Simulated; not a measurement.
# Density-of-states calculation of GaFe₃

The run: density-of-states calculation of GaFe₃ (Fm-3m, 4 atoms in the cell). Method and program: DFT PBE, scalar-relativistic, plane waves, PAW, spin-polarised.

The structure derives from a Materials Project entry. It belongs to a series of runs on one base structure; here: input drawn at random. Figures and captions count atoms from 1; the log counts them from 0 in places.

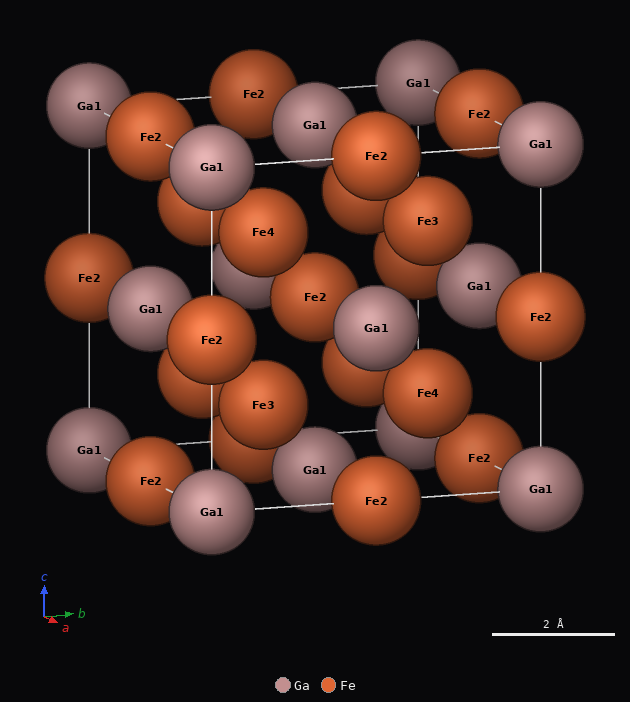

**Figure 1.** The structure (spheres-only view of the cell 4 times as large as that of the calculation, set on its symmetry axes, seen slightly off an axis; atoms are numbered from 1 in the order of the input).

### The input
```yaml
crystal:
  lattice:
    - [0.0, 2.891594, 2.891594]
    - [2.891594, 0.0, 2.891594]
    - [2.891594, 2.891594, 0.0]
  atoms:
    - { symbol: Ga, position: [0.0, 0.0, 0.0] }
    - { symbol: Fe, position: [0.5, 0.5, 0.5], spin: 4.0 }
    - { symbol: Fe, position: [0.75, 0.75, 0.75], spin: 4.0 }
    - { symbol: Fe, position: [0.25, 0.25, 0.25], spin: 4.0 }
basis:
  ecutwfc: 420
kpoints:
  mp_grid: { grid: [4, 4, 4] }
hamiltonian:
  xc: pbe
scf:
  occupations: { method: gaussian, width: 0.1 }
  lower_state_search: "off"
output:
  forces: true
  stress: true
  eigenvalues: true
  populations: true
  dos: {}
magnetization:
  spin_polarized: true
```

Run as:
```bash
dft run input.yaml --threads 1 --pin off --max-ram 1331MiB --backend cpu --events-out ev --progress --plain --runs-dir out
```

### Log
```
Engine: dft, x86_64-unknown-linux-gnu
Pseudopotentials: kind: paw
Pseudopotential: Ga, paw, valence charge 13, recommended cutoff 420 eV (normal), Ga.paw
Pseudopotential: Fe, paw, valence charge 16, recommended cutoff 420 eV (normal), Fe.paw
Functional definition: PBE
  parameter kappa = 0.804
  parameter beta = 0.06672455060314922
  exchange = pbe_x(kappa = kappa, mu = beta*pi^2/3)
  correlation = pbe_c(beta = beta)
Crystal: 4 atoms, lattice volume = 48.355 Å³
Basis set: ecut = 420 eV, 941 PW (Γ), exchange–correlation on 60×60×60 points (8 copies of the dense FFT grid, shifted against one another)
Bands: 44, of which v1, the nominal top of the filled ones, is band 31 counted from 1 (30 counted from 0)
Symmetry: 48 space group operations
Space group: Fm-3m (ITA 225), of the structure as read, at distance tolerance 3.6e-5 Å
Magnetic group: BNS 225.116 (UNI 1618), of the structure as read, at distance tolerance 3.6e-5 Å
k-points: 8 of 64
Non-local potential: Ga, projectors of the file, l = 0: 2, l = 1: 2, l = 2: 3, l = 3: 1
Non-local potential: Fe, projectors of the file, l = 0: 3, l = 1: 2, l = 2: 3, l = 3: 1
PAW form: soft (Blöchl's): semilocal exchange-correlation on the pseudo side does not see the compensation charge
PAW one-centre angular grid: Ga, 590 points (default); XC on 64 Gauss nodes
PAW one-centre angular grid: Fe, 590 points (default); XC on 64 Gauss nodes
Initial density: superposition of atomic densities (chi_scale 0.1, normalization cell)
Starting moments: Σ|m| = 12 μB on 3 of 4 sites
Initial wavefunctions: pseudopotential atomic-orbital guess
Functional: x = pbe(κ = 0.804, μ = 0.2195149727645171), c = pbe(β = 0.06672455060314922)
iter 1 solved again at ethr=1.73e-3 eV; its pass at ethr=3.10e-3 eV (dr2=1.06e0 eV) is discarded
SCF iter   1: F=—  HF=-17223.923790 eV  |F-HF|=—  |Δ(HF+E_count)|=         —  Δρ=9.21e-2 (↑9.21e-2 ↓8.80e-2)  dr2=1.06e0  dr2_m=3.41e0  M=8.019 μB ∫|m|=8.417 μB  β_m=0.30  ethr=1.73e-3  ⟨swp⟩=1.2  Hψ=3252  notcnv=0
Mixer restart at iter 1: flushing history
preconditioner: auto → Kerker (q_TF=auto, 2.836 Å⁻¹)  [metal: Δε(μ)=0.012 eV  Ē_g=12.342 eV  σ=0.100 eV  W_gap=0.07  n_scr=14 (ndim 8)  ℏωp=32.5 eV  f_vac=0.000  D(μ)=5.88/eV (n_scr^D=64)]
spin=Collinear: Kerker preconditioning applied to the charge; magnetization (m = ρ↑ − ρ↓) channel mixes plain (no charge-response kernel on spin).
spin-set hold released at iteration 1 (the charge has settled, or the pull on large starting moments outlasts its swing): the magnetisation degrees of freedom join the quasi-Newton model from the next iteration; the mixer history was flushed
SCF iter   2: F=—  HF=-17224.252863 eV  |F-HF|=—  |Δ(HF+E_count)|=   3.29e-1  Δρ=8.54e-2 (↑8.54e-2 ↓8.19e-2)  dr2=7.43e-1  dr2_m=2.94e0  M=7.263 μB ∫|m|=7.888 μB  β_m=0.65  ethr=1.73e-3  ⟨swp⟩=2.2  Hψ=956  notcnv=0
preconditioner: auto → none  [insulator: Δε(μ)=0.106 eV  Ē_g=12.421 eV  σ=0.100 eV  W_gap=0.51  n_scr=14 (ndim 8)  ℏωp=32.5 eV  f_vac=0.000  D(μ)=5.32/eV (n_scr^D=64)  ε∞_Penn≈7.8]
SCF iter   3: F=—  HF=-17225.710925 eV  |F-HF|=—  |Δ(HF+E_count)|=    1.46e0  Δρ=1.25e-1 (↑7.54e-2 ↓1.25e-1)  dr2=1.59e1  dr2_m=1.16e0  M=7.080 μB ∫|m|=7.596 μB  β_m=0.20  ethr=1.22e-3  ⟨swp⟩=3.1  Hψ=1598  notcnv=0  defer=26  recentre
SCF iter   4: F=—  HF=-17224.910246 eV  |F-HF|=—  |Δ(HF+E_count)|=   8.01e-1  Δρ=6.04e-2 (↑4.24e-2 ↓6.04e-2)  dr2=9.42e-1  dr2_m=1.03e0  M=6.722 μB ∫|m|=7.423 μB  β_m=0.39  ethr=1.22e-3  ⟨swp⟩=3.0  Hψ=1400  notcnv=0  defer=75
SCF iter   5: F=—  HF=-17224.849906 eV  |F-HF|=—  |Δ(HF+E_count)|=   6.03e-2  Δρ=3.27e-2 (↑1.37e-2 ↓3.27e-2)  dr2=3.97e-1  dr2_m=1.92e-1  M=6.118 μB ∫|m|=6.723 μB  β_m=0.32  ethr=1.22e-3  ⟨swp⟩=2.9  Hψ=1260  notcnv=0  defer=75
SCF iter   6: F=—  HF=-17224.871177 eV  |F-HF|=—  |Δ(HF+E_count)|=   2.13e-2  Δρ=1.60e-2 (↑1.60e-2 ↓1.60e-2)  dr2=6.56e-3  dr2_m=1.11e-1  M=6.578 μB ∫|m|=7.141 μB  β_m=0.43  ethr=6.51e-4  ⟨swp⟩=2.1  Hψ=912  notcnv=0  defer=76
SCF iter   7: F=—  HF=-17224.911854 eV  |F-HF|=—  |Δ(HF+E_count)|=   4.07e-2  Δρ=1.10e-2 (↑3.87e-3 ↓1.10e-2)  dr2=8.91e-2  dr2_m=1.03e-2  M=6.719 μB ∫|m|=7.289 μB  β_m=0.48  ethr=1.08e-5  ⟨swp⟩=2.1  Hψ=1092  notcnv=0  defer=76
SCF iter   8: F=—  HF=-17224.908535 eV  |F-HF|=—  |Δ(HF+E_count)|=   3.32e-3  Δρ=3.67e-3 (↑2.62e-3 ↓3.67e-3)  dr2=2.81e-3  dr2_m=3.83e-3  M=6.719 μB ∫|m|=7.281 μB  β_m=0.74  ethr=1.08e-5  ⟨swp⟩=2.0  Hψ=986  notcnv=0  defer=76
SCF iter   9: F=—  HF=-17224.909435 eV  |F-HF|=—  |Δ(HF+E_count)|=   9.00e-4  Δρ=2.57e-3 (↑2.02e-3 ↓2.57e-3)  dr2=7.18e-4  dr2_m=2.21e-3  M=6.719 μB ∫|m|=7.274 μB  β_m=0.74  ethr=4.61e-6  ⟨swp⟩=2.2  Hψ=911  notcnv=0  defer=76
SCF iter  10: F=—  HF=-17224.909812 eV  |F-HF|=—  |Δ(HF+E_count)|=   3.77e-4  Δρ=6.06e-4 (↑4.26e-4 ↓6.06e-4)  dr2=3.58e-5  dr2_m=1.08e-4  M=6.718 μB ∫|m|=7.265 μB  β_m=0.74  ethr=1.18e-6  ⟨swp⟩=1.5  Hψ=752  notcnv=0  defer=76
SCF iter  11: F=—  HF=-17224.909843 eV  |F-HF|=—  |Δ(HF+E_count)|=   3.10e-5  Δρ=2.42e-4 (↑2.42e-4 ↓2.27e-4)  dr2=9.12e-6  dr2_m=2.21e-5  M=6.718 μB ∫|m|=7.267 μB  β_m=0.87  ethr=5.87e-8  ⟨swp⟩=2.1  Hψ=879  notcnv=0  defer=76
SCF iter  12: F=—  HF=-17224.909846 eV  |F-HF|=—  |Δ(HF+E_count)|=   3.43e-6  Δρ=1.44e-4 (↑1.12e-4 ↓1.44e-4)  dr2=8.94e-6  dr2_m=5.48e-6  M=6.718 μB ∫|m|=7.267 μB  β_m=0.77  ethr=1.50e-8  ⟨swp⟩=1.4  Hψ=649  notcnv=0  defer=76
SCF iter  13: F=—  HF=-17224.909846 eV  |F-HF|=—  |Δ(HF+E_count)|=   1.56e-7  Δρ=4.27e-5 (↑4.17e-5 ↓4.27e-5)  dr2=5.86e-7  dr2_m=6.55e-7  M=6.718 μB ∫|m|=7.266 μB  β_m=0.75  ethr=1.47e-8  ⟨swp⟩=1.0  Hψ=628  notcnv=0  defer=76
SCF iter  14: F=-17224.909846 eV  HF=-17224.909846 eV  |F-HF|=9.26e-8  |Δ(HF+E_count)|=   1.04e-7  Δρ=8.09e-6 (↑7.08e-6 ↓8.09e-6)  dr2=8.27e-8  dr2_m=7.32e-10  M=6.718 μB ∫|m|=7.266 μB  ethr=1.64e-10  ⟨swp⟩=7.6  Hψ=3121  notcnv=0
SCF 1 converged in 14 iterations: F = -17224.909846 eV  dr2 = 8.27e-8
  greatest PAW one-centre occupation: 1.002 electrons in one spin orbital (limit 2), on the Fe atom at site 1 (counted from 0), in its partial waves of l = 1
```

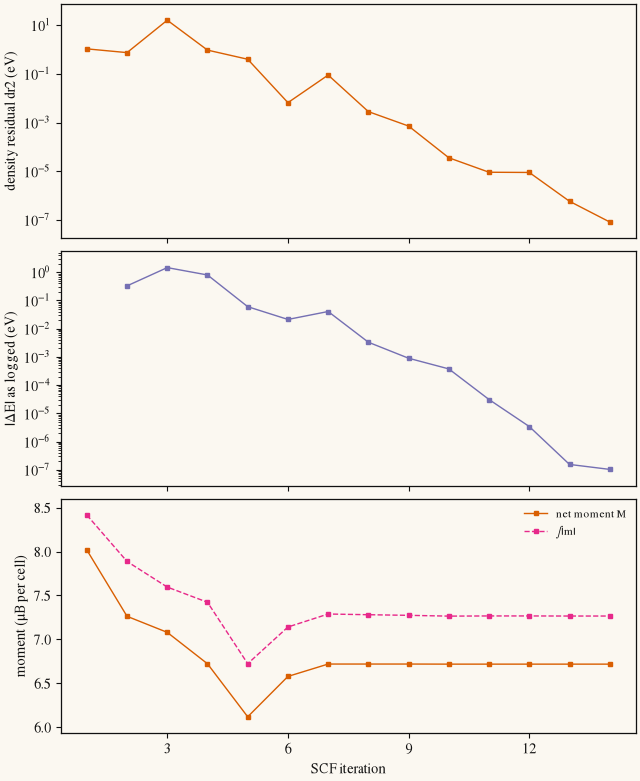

**Figure 2.** Convergence of the self-consistent field: density residual dr2, size of the energy change and magnetic moment against the SCF iteration. The residual falls unevenly and jumps up by a factor of two or more 2 times on the way down. The net moment goes from 8.0 to 6.7 μB per cell.

```
SCF converged after 14 iterations
Magnetization: 6.7180 μB (33.8590 up, 27.1410 down)
Absolute magnetization: 7.2629 μB (∫|ρ↑−ρ↓|, with the PAW one-centre terms)
Spin contamination: 0.1364 ħ² per cell (⟨S²⟩ above its minimum at these occupations)
Per-site moments (μB) at R_I (Å): [(-0.07115402081925781, 1.0329799678401472), (2.4681701937861735, 1.0329799678401472), (2.2294386500751284, 1.0329799678401472), (2.229438650075129, 1.0329799678401472)]
Free energy (F): -17224.909846 eV
Harris-Foulkes:  -17224.909846 eV  (|F-HF|=9.26e-8)
Internal energy: -17224.895187 eV  (E = F + TS)
E sigma→0 (E₀):  -17224.902516 eV
Entropy (-TS):   -0.014660 eV (-3.665 meV/atom)
Fermi energy:    17.103310 eV
--- Per-component energies (eV) ---
  E_band       = -641.537721
  E_kinetic    = 1169.120997
  E_local      = -7939.767547  (includes V_loc(G=0)·N_el)
  E_nonlocal   = 1084.237426
  E_hartree    = 3435.164351
  E_xc         = -423.132205
  E_vxc        = -513.992768  (∫ρ·V_xc dr)
  E_paw        = -6090.187430  (= ΣΔE_a)
  E_vpaw       = -1311.442620  (= ΣTr[D̂ρ^β])
  E_aug_tail   = 0.002672  (compensation charges beyond the density's cutoff)
  E_ewald      = -8460.333451
  E_smearing   = -0.014660  (= −TS)
  E_closure    = 0.000000  (closes the sum)
  Σ components = -17224.909846   (vs F -17224.909846, Δ=0.00e0)
--- Forces (eV/Å), atoms counted from 1 ---
  atom   1  Ga     0.00000000    -0.00000000     0.00000000
  atom   2  Fe     0.00000000    -0.00000000    -0.00000000
  atom   3  Fe    -0.00000000    -0.00000000     0.00000000
  atom   4  Fe    -0.00000000     0.00000000    -0.00000000
  max |Σ_I F_I| component: 1.16e-18 eV/Å
--- Stress (GPa, compression-positive) ---
       -0.055977       0.000000      -0.000000
       -0.000000      -0.055977      -0.000000
       -0.000000       0.000000      -0.055977
  P = ⅓ Tr σ = -0.0560 GPa (-0.560 kbar)
--- Band table (eV; the first three rows and the last of 16) ---
  k-point 0 ↑: bands = ["-71.0364", "-70.8580", "-70.8544", "-37.1157", "-37.1157", "-37.1157", "-36.9445", "-36.9445", "-36.9445", "-36.8671", "-36.8671", "-36.8671", "2.6811", "2.6811", "2.6811", "2.7301", "2.7301", "6.8227", "13.1212", "13.1212", "13.2690", "13.2690", "13.2690", "14.3443", "14.3443", "14.3443", "15.8798", "15.8798", "16.1352", "16.1352", "16.1352", "16.2634", "16.2634", "21.6794", "22.3738", "22.3738", "22.3738", "23.3359", "23.3359", "23.3359", "25.5303", "25.5303", "25.5303", "26.5248"]
  k-point 1 ↑: bands = ["-71.0333", "-70.8594", "-70.8561", "-37.1241", "-37.1241", "-37.1175", "-36.9339", "-36.9339", "-36.9196", "-36.8917", "-36.8694", "-36.8694", "2.6776", "2.6861", "2.6861", "2.7376", "2.7376", "7.6668", "12.6569", "12.9499", "12.9499", "13.8386", "13.8386", "14.1804", "14.3117", "14.3117", "15.4574", "15.6013", "15.6013", "15.8738", "15.8738", "16.3552", "16.3552", "18.6194", "21.5342", "21.5342", "21.8420", "23.1768", "23.1768", "24.7953", "26.5578", "26.5578", "26.7233", "30.9360"]
  k-point 2 ↑: bands = ["-71.0301", "-70.8604", "-70.8582", "-37.1318", "-37.1318", "-37.1131", "-36.9242", "-36.9236", "-36.9236", "-36.8930", "-36.8722", "-36.8722", "2.6735", "2.6902", "2.6902", "2.7460", "2.7460", "9.3394", "10.9262", "13.0311", "13.0311", "13.9725", "13.9725", "13.9780", "14.5822", "14.5822", "15.1623", "15.1623", "15.3978", "15.8577", "15.8577", "16.2508", "16.2508", "16.6799", "21.4418", "21.4418", "21.7268", "22.0885", "22.0885", "25.0705", "30.3117", "30.3117", "30.8921", "30.8921"]
  k-point 7 ↓: bands = ["-68.2821", "-68.2821", "-68.1231", "-34.5078", "-34.4506", "-34.4506", "-34.4391", "-34.3746", "-34.3745", "-34.2025", "-34.2025", "-34.1773", "2.6685", "2.6685", "2.6948", "2.6967", "2.7233", "10.1349", "12.7574", "12.7574", "13.6220", "15.4126", "15.8472", "15.8472", "16.0510", "16.7910", "16.7910", "16.9702", "17.6641", "18.3619", "18.3619", "18.4989", "18.5725", "19.0252", "19.0553", "19.0553", "24.5507", "25.6689", "26.1385", "26.1385", "31.1287", "31.1287", "32.0948", "32.3541"]
--- Löwdin populations: 4 sites ---
  site symbol       q [e]    m [muB]
     0     Ga     14.0291    -0.2515
     1     Fe     15.5100     2.5154
     2     Fe     15.4984     2.2915
     3     Fe     15.4984     2.2915
  spilling = 0.007611 (of n_electrons = 61.000000)
```

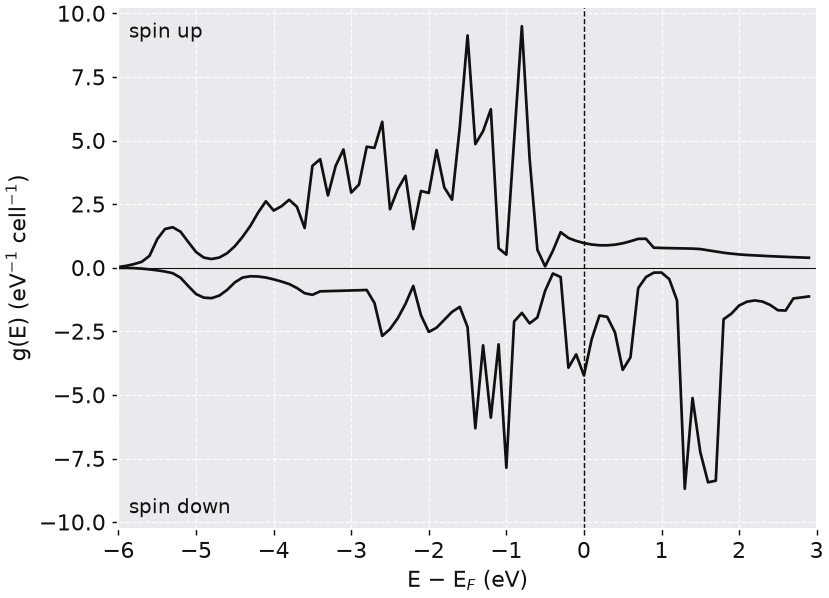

**Figure 3.** Density of states, with energies from the Fermi level. There are states at the Fermi level: a metal at this level of theory.

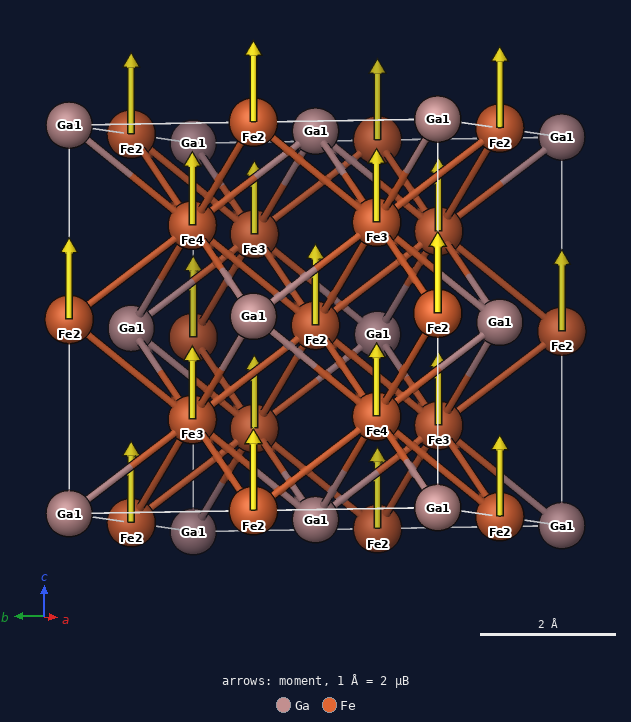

**Figure 4.** Magnetic moments of the sites as yellow arrows (ball-and-stick view of the cell 4 times as large as that of the calculation, set on its symmetry axes, seen at an oblique angle; atoms are numbered from 1 in the order of the input); small moments hardly show. The run is collinear, so the axis drawn is arbitrary. Site moments: Fe2 (2.47 μB); Fe3, Fe4 (2.23 μB); Ga1 (−0.07 μB). They are counted near the atoms and needn't add up to the moment of the cell.

### Summary

| quantity | value |
| --- | --- |
| outcome | converged |
| space group (tolerance 0.01 Å) | Fm-3m (225) |
| electrons treated | 61 |
| free energy | −17224.9098 eV |
| Fermi energy | 17.103 eV |
| gap on the k-point mesh | none (metallic) |
| net moment of the cell | 6.72 μB |
| integrated absolute moment | 7.26 μB |
| pressure | −0.06 GPa |
| largest force (length of the vector) | under 0.001 eV/Å |
| hardware | 1 thread of an x86-64 CPU, shared host |
| wall time | 6.9 s |
| peak memory | 0.34 GiB |
